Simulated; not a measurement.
# Sr$_{8}$Ti$_{7}$O$_{24}$: geometry relaxation (part 1 of 4)

System: Sr$_{8}$Ti$_{7}$O$_{24}$ (defect cell, 39 atoms in the cell).
Method: DFT PBE, scalar-relativistic, plane waves, PAW, spin-polarised.

The structure derives from an entry of the Crystallography Open Database. Figures and captions count atoms from 1; the log counts them from 0 in places.

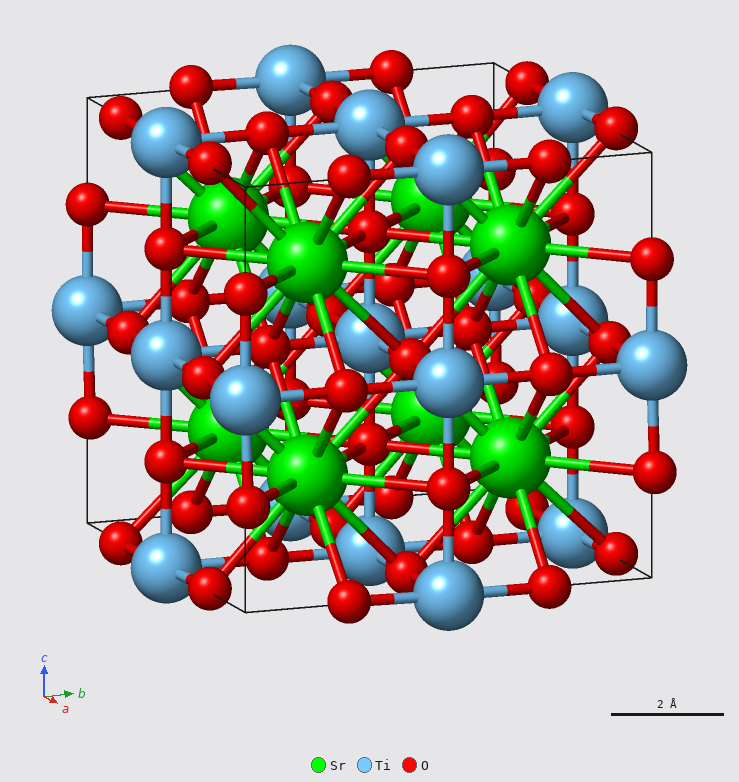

Figure 1. The structure as given in the input (ball-and-stick view of the cell of the calculation, seen slightly off an axis). An atom can appear more than once, as a periodic image.

## Input
```yaml
crystal:
  lattice:
    - [5.511, -5.511, 0.0]
    - [5.511, 5.511, 0.0]
    - [0.0, 0.0, 7.796]
  atoms:
    - { symbol: Sr, position: [0.25, 0.25, 0.75] }
    - { symbol: Sr, position: [0.25, 0.75, 0.25] }
    - { symbol: Sr, position: [0.75, 0.25, 0.25] }
    - { symbol: Sr, position: [0.75, 0.75, 0.75] }
    - { symbol: Sr, position: [0.75, 0.25, 0.75] }
    - { symbol: Sr, position: [0.75, 0.75, 0.25] }
    - { symbol: Sr, position: [0.25, 0.25, 0.25] }
    - { symbol: Sr, position: [0.25, 0.75, 0.75] }
    - { symbol: Ti, position: [0.0, 0.5, 0.5] }
    - { symbol: Ti, position: [0.5, 0.0, 0.5] }
    - { symbol: Ti, position: [0.5, 0.5, 0.0] }
    - { symbol: Ti, position: [0.5, 0.0, 0.0] }
    - { symbol: Ti, position: [0.5, 0.5, 0.5] }
    - { symbol: Ti, position: [0.0, 0.0, 0.5] }
    - { symbol: Ti, position: [0.0, 0.5, 0.0] }
    - { symbol: O, position: [0.0066767564, 0.0049426257, 0.2489277653], spin: 0.5 }
    - { symbol: O, position: [0.0, 0.5, 0.75] }
    - { symbol: O, position: [0.5, 0.0, 0.75] }
    - { symbol: O, position: [0.5, 0.5, 0.25] }
    - { symbol: O, position: [0.5, 0.0, 0.25] }
    - { symbol: O, position: [0.5, 0.5, 0.75] }
    - { symbol: O, position: [-0.0021470834, 0.0015242679, 0.7483292786], spin: 0.5 }
    - { symbol: O, position: [0.0, 0.5, 0.25] }
    - { symbol: O, position: [0.75, 0.4951, 0.0] }
    - { symbol: O, position: [0.75, 0.9951, 0.5] }
    - { symbol: O, position: [0.25, 0.4951, 0.5] }
    - { symbol: O, position: [0.2470478543, 0.9863694589, 0.0055145642], spin: 0.5 }
    - { symbol: O, position: [0.0037202981, 0.2540912557, 0.0054180745], spin: 0.5 }
    - { symbol: O, position: [0.0049, 0.75, 0.5] }
    - { symbol: O, position: [0.5049, 0.25, 0.5] }
    - { symbol: O, position: [0.5049, 0.75, 0.0] }
    - { symbol: O, position: [0.753013432, 0.0088695065, 0.0036830306], spin: 0.5 }
    - { symbol: O, position: [0.75, 0.5049, 0.5] }
    - { symbol: O, position: [0.25, 0.0049, 0.5] }
    - { symbol: O, position: [0.25, 0.5049, 0.0] }
    - { symbol: O, position: [0.4951, 0.25, 0.0] }
    - { symbol: O, position: [0.4951, 0.75, 0.5] }
    - { symbol: O, position: [0.9951, 0.25, 0.5] }
    - { symbol: O, position: [0.9924493942, 0.7513672981, -0.0025605422], spin: 0.5 }
magnetization:
  spin_polarized: true
basis:
  ecutwfc: 420
  fft_grid_basis: typed
kpoints:
  mp_grid: { grid: [2, 2, 2] }
hamiltonian:
  xc: pbe
  pseudopotentials: { kind: paw }
scf:
  occupations: { method: gaussian, width: 0.05 }
output:
  forces: true
  stress: false
  eigenvalues: false
  bader: false
  write_density: false
  volumetric_format: npy
  populations: true
relax:
  adjacent_minimum: "off"
  max_steps: 30
  f_tol: 0.05
```

Machine: 4 threads of Intel Xeon (Sapphire Rapids), 32 GiB of memory available, shared host.

Command:
```bash
dft run input.yaml --threads 4 --pin off --max-ram 10240MiB --backend cpu --events-out ev --progress --plain --runs-dir out
```

## Output
```
settings of this run that can trade accuracy for cost: output.eigenvalues: false. Do not mix this run's numbers with those of runs without the same settings; the input reference describes each key
Engine: dft, x86_64-unknown-linux-gnu
Pseudopotentials: kind: paw
Pseudopotential: Sr, paw, valence charge 10, recommended cutoff 420 eV (normal), Sr.paw
Pseudopotential: Ti, paw, valence charge 12, recommended cutoff 420 eV (normal), Ti.paw
Pseudopotential: O, paw, valence charge 6, recommended cutoff 420 eV (normal), O.paw
Functional definition: PBE
  parameter kappa = 0.804
  parameter beta = 0.06672455060314922
  exchange = pbe_x(kappa = kappa, mu = beta*pi^2/3)
  correlation = pbe_c(beta = beta)
Crystal: 39 atoms, lattice volume = 473.547 Å³
Basis set: ecut = 420 eV, 9171 PW (Γ), exchange–correlation on 108×108×108 points (8 copies of the dense FFT grid, shifted against one another)
Bands: 195, of which v1, the nominal top of the filled ones, is band 154 counted from 1 (153 counted from 0)
Symmetry: 1 space group operations
Space group: P1 (ITA 1), of the structure as read, at distance tolerance 7.8e-5 Å
Magnetic group: BNS 1.1 (UNI 1), of the structure as read, at distance tolerance 7.8e-5 Å
k-points: 8
Non-local potential: Sr, projectors of the file, l = 0: 3, l = 1: 2, l = 2: 2
Non-local potential: Ti, projectors of the file, l = 0: 3, l = 1: 2, l = 2: 3, l = 3: 1
Non-local potential: O, projectors of the file, l = 0: 2, l = 1: 2, l = 2: 1
PAW form: soft (Blöchl's): semilocal exchange-correlation on the pseudo side does not see the compensation charge
PAW one-centre angular grid: Sr, 110 points (default); XC on 64 Gauss nodes
PAW one-centre angular grid: Ti, 590 points (default); XC on 64 Gauss nodes
PAW one-centre angular grid: O, 110 points (default); XC on 64 Gauss nodes
Initial density: superposition of atomic densities (chi_scale 0.1, normalization cell, long waves kept (reshape's long-wave potential 0.20 eV rms))
Starting moments: Σ|m| = 3 μB on 6 of 39 sites
Initial wavefunctions: pseudopotential atomic-orbital guess
Functional: x = pbe(κ = 0.804, μ = 0.2195149727645171), c = pbe(β = 0.06672455060314922)
SCF iter   1: F=—  HF=-59527.668552 eV  |F-HF|=—  |Δ(HF+E_count)|=         —  Δρ=3.97e-2 (↑3.92e-2 ↓3.97e-2)  dr2=4.27e1  dr2_m=8.46e-2  M=2.418 μB ∫|m|=2.842 μB  β_m=0.30  ethr=3.10e-3  ⟨swp⟩=7.2  Hψ=14634  notcnv=0  defer=112
Mixer restart at iter 1: flushing history
preconditioner: auto → Kerker (q_TF=auto, 2.540 Å⁻¹)  [metal: Δε(μ)=0.034 eV  Ē_g=12.611 eV  σ=0.050 eV  W_gap=0.36  n_scr=122 (ndim 8)  ℏωp=26.2 eV  f_vac=0.000  D(μ)=8.18/eV (n_scr^D=32)]
spin=Collinear: Kerker preconditioning applied to the charge; magnetization (m = ρ↑ − ρ↓) channel mixes plain (no charge-response kernel on spin).
SCF iter   2: F=—  HF=-59520.909971 eV  |F-HF|=—  |Δ(HF+E_count)|=    6.76e0  Δρ=2.31e-2 (↑2.11e-2 ↓2.31e-2)  dr2=1.71e1  dr2_m=6.25e-2  M=2.721 μB ∫|m|=2.998 μB  β_m=0.46  ethr=3.10e-3  ⟨swp⟩=2.6  Hψ=4938  notcnv=0  defer=547
SCF iter   3: F=—  HF=-59519.445046 eV  |F-HF|=—  |Δ(HF+E_count)|=    1.46e0  Δρ=1.20e-2 (↑1.20e-2 ↓1.06e-2)  dr2=3.97e0  dr2_m=1.03e-1  M=3.502 μB ∫|m|=3.703 μB  β_m=0.72  ethr=3.10e-3  ⟨swp⟩=2.4  Hψ=4593  notcnv=0  defer=540
SCF iter   4: F=—  HF=-59520.719355 eV  |F-HF|=—  |Δ(HF+E_count)|=    1.27e0  Δρ=5.01e-3 (↑4.90e-3 ↓5.01e-3)  dr2=6.99e-1  dr2_m=1.02e-2  M=3.682 μB ∫|m|=4.106 μB  β_m=0.70  ethr=1.29e-3  ⟨swp⟩=2.9  Hψ=5434  notcnv=0  defer=533
SCF iter   5: F=—  HF=-59520.633591 eV  |F-HF|=—  |Δ(HF+E_count)|=   8.58e-2  Δρ=2.89e-3 (↑2.89e-3 ↓2.58e-3)  dr2=1.88e-1  dr2_m=1.12e-2  M=3.597 μB ∫|m|=4.097 μB  β_m=0.83  ethr=2.27e-4  ⟨swp⟩=2.4  Hψ=4473  notcnv=0  defer=536
SCF iter   6: F=—  HF=-59520.652915 eV  |F-HF|=—  |Δ(HF+E_count)|=         —  Δρ=3.11e-3 (↑3.11e-3 ↓2.74e-3)  dr2=1.01e-1  dr2_m=2.07e-2  M=3.179 μB ∫|m|=3.697 μB  β_m=0.83  ethr=6.11e-5  ⟨swp⟩=2.0  Hψ=4357  notcnv=0  defer=536
Mixer restart at iter 6: flushing history
SCF iter   7: F=—  HF=-59520.659609 eV  |F-HF|=—  |Δ(HF+E_count)|=   6.69e-3  Δρ=3.13e-3 (↑2.60e-3 ↓3.13e-3)  dr2=9.81e-2  dr2_m=1.80e-2  M=2.910 μB ∫|m|=3.381 μB  β_m=0.78  ethr=3.29e-5  ⟨swp⟩=2.2  Hψ=5513  notcnv=0  defer=536
SCF iter   8: F=—  HF=-59520.658675 eV  |F-HF|=—  |Δ(HF+E_count)|=   9.34e-4  Δρ=3.02e-3 (↑3.02e-3 ↓2.98e-3)  dr2=3.57e-2  dr2_m=3.35e-2  M=2.611 μB ∫|m|=3.077 μB  β_m=0.46  ethr=3.18e-5  ⟨swp⟩=2.3  Hψ=5955  notcnv=0  defer=530
SCF iter   9: F=-59520.639058 eV  HF=-59520.650042 eV  |F-HF|=1.10e-2  |Δ(HF+E_count)|=   8.63e-3  Δρ=1.56e-3 (↑1.56e-3 ↓1.46e-3)  dr2=1.46e-2  dr2_m=7.75e-3  M=2.538 μB ∫|m|=2.935 μB  β_m=0.84  ethr=1.16e-5  ⟨swp⟩=2.0  Hψ=4689  notcnv=0  defer=530
SCF iter  10: F=-59520.642952 eV  HF=-59520.649220 eV  |F-HF|=6.27e-3  |Δ(HF+E_count)|=   8.22e-4  Δρ=8.85e-4 (↑7.16e-4 ↓8.85e-4)  dr2=7.15e-3  dr2_m=1.52e-3  M=2.510 μB ∫|m|=2.822 μB  β_m=0.66  ethr=4.75e-6  ⟨swp⟩=2.1  Hψ=5091  notcnv=0  defer=530
SCF iter  11: F=-59520.646813 eV  HF=-59520.648342 eV  |F-HF|=1.53e-3  |Δ(HF+E_count)|=   8.78e-4  Δρ=9.34e-4 (↑8.36e-4 ↓9.34e-4)  dr2=1.58e-3  dr2_m=3.25e-3  M=2.511 μB ∫|m|=2.810 μB  β_m=0.83  ethr=2.32e-6  ⟨swp⟩=2.0  Hψ=4480  notcnv=0  defer=529
SCF iter  12: F=-59520.647305 eV  HF=-59520.648212 eV  |F-HF|=9.07e-4  |Δ(HF+E_count)|=   1.30e-4  Δρ=5.72e-4 (↑4.86e-4 ↓5.72e-4)  dr2=9.70e-4  dr2_m=1.12e-3  M=2.513 μB ∫|m|=2.823 μB  β_m=0.91  ethr=5.12e-7  ⟨swp⟩=2.0  Hψ=4743  notcnv=0  defer=529
SCF iter  13: F=-59520.647817 eV  HF=-59520.648088 eV  |F-HF|=2.71e-4  |Δ(HF+E_count)|=   1.24e-4  Δρ=3.48e-4 (↑3.48e-4 ↓3.20e-4)  dr2=2.48e-4  dr2_m=4.35e-4  M=2.517 μB ∫|m|=2.833 μB  β_m=0.84  ethr=3.15e-7  ⟨swp⟩=2.1  Hψ=4611  notcnv=0  defer=530
SCF iter  14: F=-59520.648007 eV  HF=-59520.648031 eV  |F-HF|=2.44e-5  |Δ(HF+E_count)|=   5.72e-5  Δρ=9.40e-5 (↑9.40e-5 ↓8.01e-5)  dr2=3.29e-5  dr2_m=2.59e-5  M=2.519 μB ∫|m|=2.844 μB  β_m=0.88  ethr=8.05e-8  ⟨swp⟩=2.0  Hψ=5012  notcnv=0  defer=529
SCF iter  15: F=-59520.648026 eV  HF=-59520.648032 eV  |F-HF|=5.83e-6  |Δ(HF+E_count)|=   8.63e-7  Δρ=2.37e-5 (↑2.37e-5 ↓2.36e-5)  dr2=7.81e-6  dr2_m=7.80e-7  M=2.520 μB ∫|m|=2.848 μB  ethr=1.07e-8  ⟨swp⟩=2.0  Hψ=10808  notcnv=0
at 1 of the mixer's solves, the last at iteration 8, it left a direction of its history that read negative out of its fit and stepped the other way along it
SCF 1 converged in 15 iterations: F = -59520.648026 eV  dr2 = 7.81e-6
  greatest PAW one-centre occupation: 0.999 electrons in one spin orbital (limit 2), on the Ti atom at site 12 (counted from 0), in its partial waves of l = 0
relax step   1: F+E_penalty+E_count = -59520.64802626 eV  Δ(F+E_penalty+E_count) = +0.000e0 eV  max|allowed force component| = 1.259e0 eV/Å  Δτ_max = 0.0000 Å  (15 SCF iters, dr2 threshold 6.25e-5 eV, accepted)
Initial density: handed on by an earlier stage of this run
Starting moments: Σ|m| = 3 μB on 6 of 39 sites; this step starts from the density that it was given
Initial wavefunctions: those handed on with the density
SCF iter   1: F=—  HF=-59522.620585 eV  |F-HF|=—  |Δ(HF+E_count)|=         —  Δρ=3.64e-2 (↑2.21e-2 ↓3.64e-2)  dr2=4.05e1  dr2_m=8.48e-1  M=0.394 μB ∫|m|=0.954 μB  β_m=0.30  ethr=3.10e-3  ⟨swp⟩=5.8  Hψ=8027  notcnv=0  defer=522
preconditioner: auto → Kerker (q_TF=auto, 2.540 Å⁻¹)  [metal: Δε(μ)=0.016 eV  Ē_g=12.446 eV  σ=0.050 eV  W_gap=0.17  n_scr=122 (ndim 8)  ℏωp=26.2 eV  f_vac=0.004  D(μ)=42.74/eV (n_scr^D=514)]
spin=Collinear: Kerker preconditioning applied to the charge; magnetization (m = ρ↑ − ρ↓) channel mixes plain (no charge-response kernel on spin).
SCF iter   2: F=—  HF=-59522.778810 eV  |F-HF|=—  |Δ(HF+E_count)|=   1.58e-1  Δρ=1.44e-2 (↑8.79e-3 ↓1.44e-2)  dr2=1.09e1  dr2_m=1.53e-1  M=1.643 μB ∫|m|=1.970 μB  β_m=0.35  ethr=3.10e-3  ⟨swp⟩=2.6  Hψ=4697  notcnv=0  defer=522
SCF iter   3: F=—  HF=-59522.435019 eV  |F-HF|=—  |Δ(HF+E_count)|=   3.44e-1  Δρ=9.48e-3 (↑6.99e-3 ↓9.48e-3)  dr2=7.92e0  dr2_m=6.09e-2  M=1.752 μB ∫|m|=2.047 μB  β_m=0.41  ethr=3.10e-3  ⟨swp⟩=2.1  Hψ=3703  notcnv=0  defer=520
SCF iter   4: F=—  HF=-59521.372414 eV  |F-HF|=—  |Δ(HF+E_count)|=    1.06e0  Δρ=7.63e-3 (↑5.86e-3 ↓7.63e-3)  dr2=2.02e0  dr2_m=2.82e-2  M=2.396 μB ∫|m|=2.683 μB  β_m=0.46  ethr=2.57e-3  ⟨swp⟩=2.6  Hψ=3350  notcnv=0  defer=529
SCF iter   5: F=—  HF=-59521.202480 eV  |F-HF|=—  |Δ(HF+E_count)|=   1.70e-1  Δρ=5.77e-3 (↑3.46e-3 ↓5.77e-3)  dr2=6.57e-1  dr2_m=3.88e-2  M=2.500 μB ∫|m|=2.854 μB  β_m=0.56  ethr=6.55e-4  ⟨swp⟩=3.4  Hψ=4118  notcnv=0  defer=508
SCF iter   6: F=—  HF=-59521.290618 eV  |F-HF|=—  |Δ(HF+E_count)|=   8.81e-2  Δρ=4.14e-3 (↑2.71e-3 ↓4.14e-3)  dr2=1.29e-1  dr2_m=2.48e-2  M=2.764 μB ∫|m|=3.170 μB  β_m=0.65  ethr=2.13e-4  ⟨swp⟩=2.2  Hψ=4618  notcnv=0  defer=504
SCF iter   7: F=—  HF=-59521.322074 eV  |F-HF|=—  |Δ(HF+E_count)|=   3.15e-2  Δρ=2.50e-3 (↑2.10e-3 ↓2.50e-3)  dr2=8.35e-2  dr2_m=4.46e-3  M=2.904 μB ∫|m|=3.338 μB  β_m=0.61  ethr=4.19e-5  ⟨swp⟩=2.1  Hψ=5101  notcnv=0  defer=504
SCF iter   8: F=—  HF=-59521.314626 eV  |F-HF|=—  |Δ(HF+E_count)|=   7.45e-3  Δρ=1.11e-3 (↑1.11e-3 ↓9.79e-4)  dr2=1.77e-2  dr2_m=8.77e-4  M=2.973 μB ∫|m|=3.426 μB  β_m=0.63  ethr=2.71e-5  ⟨swp⟩=2.0  Hψ=5118  notcnv=0  defer=504
SCF iter   9: F=—  HF=-59521.317403 eV  |F-HF|=—  |Δ(HF+E_count)|=   2.78e-3  Δρ=7.46e-4 (↑5.58e-4 ↓7.46e-4)  dr2=8.09e-3  dr2_m=5.58e-4  M=2.980 μB ∫|m|=3.457 μB  β_m=0.58  ethr=5.74e-6  ⟨swp⟩=2.0  Hψ=4333  notcnv=0  defer=504
SCF iter  10: F=—  HF=-59521.318659 eV  |F-HF|=—  |Δ(HF+E_count)|=   1.26e-3  Δρ=4.60e-4 (↑2.14e-4 ↓4.60e-4)  dr2=1.77e-3  dr2_m=3.36e-4  M=3.008 μB ∫|m|=3.496 μB  β_m=0.74  ethr=2.63e-6  ⟨swp⟩=2.0  Hψ=4092  notcnv=0  defer=504
SCF iter  11: F=—  HF=-59521.319001 eV  |F-HF|=—  |Δ(HF+E_count)|=   3.43e-4  Δρ=3.31e-4 (↑3.31e-4 ↓1.89e-4)  dr2=6.35e-4  dr2_m=1.88e-4  M=3.055 μB ∫|m|=3.552 μB  β_m=0.82  ethr=5.75e-7  ⟨swp⟩=2.0  Hψ=4535  notcnv=0  defer=504
SCF iter  12: F=—  HF=-59521.319197 eV  |F-HF|=—  |Δ(HF+E_count)|=   1.96e-4  Δρ=1.73e-4 (↑1.73e-4 ↓1.56e-4)  dr2=2.67e-4  dr2_m=6.93e-5  M=3.072 μB ∫|m|=3.581 μB  β_m=0.91  ethr=2.06e-7  ⟨swp⟩=2.0  Hψ=4899  notcnv=0  defer=504
SCF iter  13: F=—  HF=-59521.319299 eV  |F-HF|=—  |Δ(HF+E_count)|=   1.02e-4  Δρ=2.29e-4 (↑2.29e-4 ↓1.63e-4)  dr2=6.46e-4  dr2_m=2.61e-5  M=3.081 μB ∫|m|=3.599 μB  β_m=0.70  ethr=8.68e-8  ⟨swp⟩=2.0  Hψ=5002  notcnv=0  defer=504
SCF iter  14: F=—  HF=-59521.319242 eV  |F-HF|=—  |Δ(HF+E_count)|=   5.71e-5  Δρ=9.60e-5 (↑9.60e-5 ↓6.95e-5)  dr2=1.66e-4  dr2_m=1.18e-5  M=3.093 μB ∫|m|=3.615 μB  β_m=0.62  ethr=8.68e-8  ⟨swp⟩=2.0  Hψ=4949  notcnv=0  defer=504
iter 15 did not close the SCF: its close was put off for a magnetic moment that had not settled (scf_convergence_deferred on its scf_iter line)
SCF iter  15: F=-59521.319210 eV  HF=-59521.319230 eV  |F-HF|=2.04e-5  |Δ(HF+E_count)|=   1.16e-5  Δρ=6.56e-5 (↑2.83e-5 ↓6.56e-5)  dr2=2.80e-5  dr2_m=4.53e-6  M=3.083 μB ∫|m|=3.608 μB  β_m=0.66  ethr=3.22e-8  ⟨swp⟩=2.0  Hψ=9250  notcnv=0
SCF iter  16: F=-59521.319225 eV  HF=-59521.319230 eV  |F-HF|=4.45e-6  |Δ(HF+E_count)|=   6.80e-7  Δρ=2.97e-5 (↑2.20e-5 ↓2.97e-5)  dr2=6.99e-6  dr2_m=1.29e-6  M=3.086 μB ∫|m|=3.611 μB  ethr=9.10e-9  ⟨swp⟩=1.6  Hψ=7334  notcnv=0
SCF 2 converged in 16 iterations: F = -59521.319225 eV  dr2 = 6.99e-6
[... from here on the iterations of each SCF are left out, up to the last one ...]
relax step   2: F+E_penalty+E_count = -59521.31922534 eV  Δ(F+E_penalty+E_count) = -6.712e-1 eV  max|allowed force component| = 5.739e-1 eV/Å  Δτ_max = 0.1950 Å  (16 SCF iters, dr2 threshold 9.91e-5 eV, accepted)
preconditioner: auto → Kerker (q_TF=auto, 2.540 Å⁻¹)  [metal: Δε(μ)=0.042 eV  Ē_g=12.443 eV  σ=0.050 eV  W_gap=0.41  n_scr=122 (ndim 8)  ℏωp=26.2 eV  f_vac=0.003  D(μ)=14.02/eV (n_scr^D=92)]
spin=Collinear: Kerker preconditioning applied to the charge; magnetization (m = ρ↑ − ρ↓) channel mixes plain (no charge-response kernel on spin).
SCF 3 converged in 11 iterations: F = -59521.434034 eV  dr2 = 2.94e-6
relax step   3: F+E_penalty+E_count = -59521.43403442 eV  Δ(F+E_penalty+E_count) = -1.148e-1 eV  max|allowed force component| = 1.489e-1 eV/Å  Δτ_max = 0.0515 Å  (11 SCF iters, dr2 threshold 2.06e-5 eV, accepted)
preconditioner: auto → Kerker (q_TF=auto, 2.388 Å⁻¹)  [metal: Δε(μ)=0.062 eV  Ē_g=12.460 eV  σ=0.050 eV  W_gap=0.46  n_scr=92 (ndim 8)  ℏωp=26.2 eV  f_vac=0.003  D(μ)=12.72/eV (n_scr^D=80)]
spin=Collinear: Kerker preconditioning applied to the charge; magnetization (m = ρ↑ − ρ↓) channel mixes plain (no charge-response kernel on spin).
SCF 4 converged in 11 iterations: F = -59521.444941 eV  dr2 = 6.90e-8
relax step   4: F+E_penalty+E_count = -59521.44494050 eV  Δ(F+E_penalty+E_count) = -1.091e-2 eV  max|allowed force component| = 8.628e-3 eV/Å  Δτ_max = 0.0281 Å  (11 SCF iters, accepted)
preconditioner: auto → Kerker (q_TF=auto, 2.388 Å⁻¹)  [metal: Δε(μ)=0.010 eV  Ē_g=12.456 eV  σ=0.050 eV  W_gap=0.11  n_scr=92 (ndim 8)  ℏωp=26.2 eV  f_vac=0.003  D(μ)=11.79/eV (n_scr^D=80)]
spin=Collinear: Kerker preconditioning applied to the charge; magnetization (m = ρ↑ − ρ↓) channel mixes plain (no charge-response kernel on spin).
SCF 5 converged in 10 iterations: F = -59521.445231 eV  dr2 = 2.42e-8
relax step   5: F+E_penalty+E_count = -59521.44523072 eV  Δ(F+E_penalty+E_count) = -2.902e-4 eV  max|allowed force component| = 1.169e-2 eV/Å  Δτ_max = 0.0045 Å  (10 SCF iters, accepted)
preconditioner: auto → Kerker (q_TF=auto, 2.388 Å⁻¹)  [metal: Δε(μ)=0.012 eV  Ē_g=12.455 eV  σ=0.050 eV  W_gap=0.13  n_scr=92 (ndim 8)  ℏωp=26.2 eV  f_vac=0.003  D(μ)=11.83/eV (n_scr^D=80)]
spin=Collinear: Kerker preconditioning applied to the charge; magnetization (m = ρ↑ − ρ↓) channel mixes plain (no charge-response kernel on spin).
SCF 6 converged in 10 iterations: F = -59521.445593 eV  dr2 = 1.03e-8
relax step   6: F+E_penalty+E_count = -59521.44559340 eV  Δ(F+E_penalty+E_count) = -3.627e-4 eV  max|allowed force component| = 2.249e-2 eV/Å  Δτ_max = 0.0093 Å  (10 SCF iters, accepted)
preconditioner: auto → Kerker (q_TF=auto, 2.388 Å⁻¹)  [metal: Δε(μ)=0.011 eV  Ē_g=12.453 eV  σ=0.050 eV  W_gap=0.13  n_scr=92 (ndim 8)  ℏωp=26.2 eV  f_vac=0.003  D(μ)=11.68/eV (n_scr^D=80)]
spin=Collinear: Kerker preconditioning applied to the charge; magnetization (m = ρ↑ − ρ↓) channel mixes plain (no charge-response kernel on spin).
SCF 7 converged in 8 iterations: F = -59521.445979 eV  dr2 = 5.97e-8
relax step   7: F+E_penalty+E_count = -59521.44597905 eV  Δ(F+E_penalty+E_count) = -3.857e-4 eV  max|allowed force component| = 2.940e-2 eV/Å  Δτ_max = 0.0134 Å  (8 SCF iters, accepted)
```

Cost: the run behind this (39 atoms in its input) took 3.3 min on 4 threads of Intel Xeon Platinum 8488C (Sapphire Rapids). The machine was shared with other jobs. The program was a development build.
